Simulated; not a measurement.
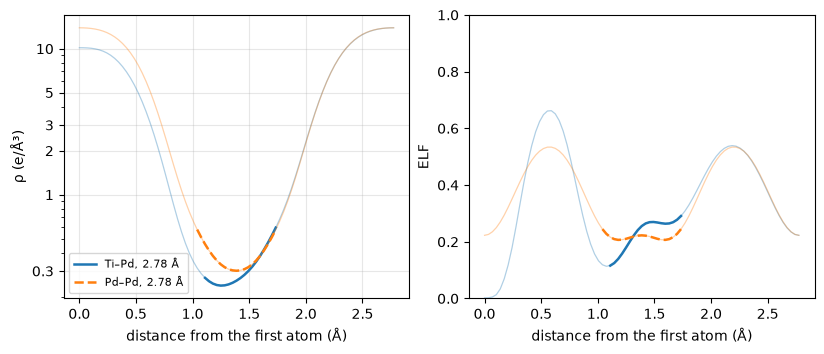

Figure 1: TiPd3. Valence charge density (pseudo) and electron localisation function along straight lines between neighbouring atoms. Thin, pale parts lie inside the atomic spheres.

Space group Pm-3m; computed without spin polarisation.

Computed with an electronic-structure code, DFT PBE, scalar-relativistic, plane waves, PAW.

The density is the valence pseudo-density of a PAW calculation; it isn't the true density close to the nuclei.

```
CELL_PARAMETERS angstrom
3.92470 0.00000 0.00000
0.00000 3.92470 0.00000
0.00000 0.00000 3.92470
ATOMIC_POSITIONS crystal
Ti 0.00000 0.00000 0.00000
Pd 0.00000 0.50000 0.50000
Pd 0.50000 0.00000 0.50000
Pd 0.50000 0.50000 0.00000
```

> Compare the contacts.

Ti–Pd (2.78 Å): ρ is about 0.26 e/Å³ halfway; the ELF is about 0.25 at the midpoint: no shared electron pair shows on this line.
Pd–Pd (2.78 Å): the density is about 0.3 e/Å³ at the midpoint; the ELF is about 0.20 at the midpoint (no shared electron pair shows on this line).

The PBE single point behind this (4 atoms in its input) needed 51 s of wall time on one thread (processor not recorded). Command: `dft run input.yaml --threads 1 --pin off --max-ram 2560MiB --backend cpu --events-out ev --progress --plain --runs-dir out`. The program was a development build.
